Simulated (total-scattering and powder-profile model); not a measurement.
# Peak widths in the powder pattern of RbGeBr₃: size and strain

RbGeBr₃, monoclinic, space group P2₁/m (No. 11), a = 6.152 Å, b = 7.453 Å, c = 8.146 Å and β = 105.8° (computed by DFT). The lines were simulated for Cu Kα₁ and Kα₂ radiation with everything equal but the crystallites: large ones, ones of 12 nm and 5 nm, and ones with a microstrain of 0.2 %. The left panel shows the shape that the simulation gives one line, without its neighbours; the right one shows the widths of all lines. All widths are those of the Kα₁ line alone; the Kα₂ line beside it widens the peak that is measured.

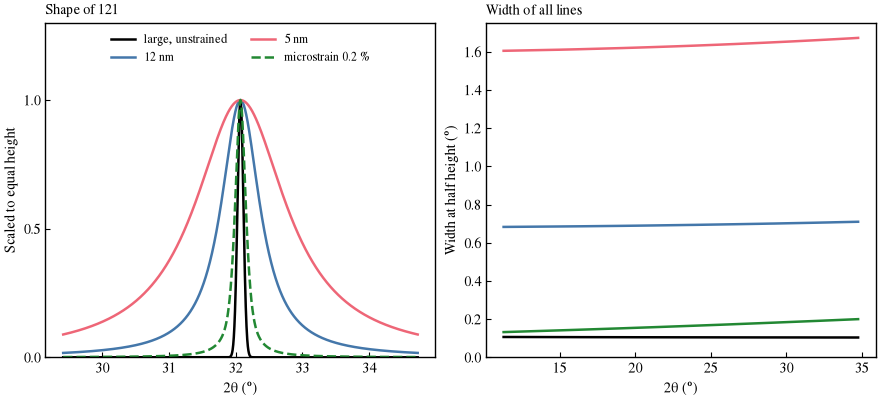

(121) at 32.1° is 0.104° wide for large, unstrained crystallites, which is the instrument's share, and 1.661° for crystallites of 5 nm. Scherrer's formula D = 0.9λ/(β cos θ), with the difference of 1.557° as β, gives 5.3 nm, close to the 5 nm put in. Microstrain, a spread of the lattice constants, broadens lines by 4ε tan θ and so acts most at high angles (0.132° to 0.200° wide over this range at 0.2 %), while the size broadens them by 1/cos θ, nearly evenly at low angles. That difference tells the two apart. Whether RbGeBr₃ takes this structure at room conditions isn't tested here.
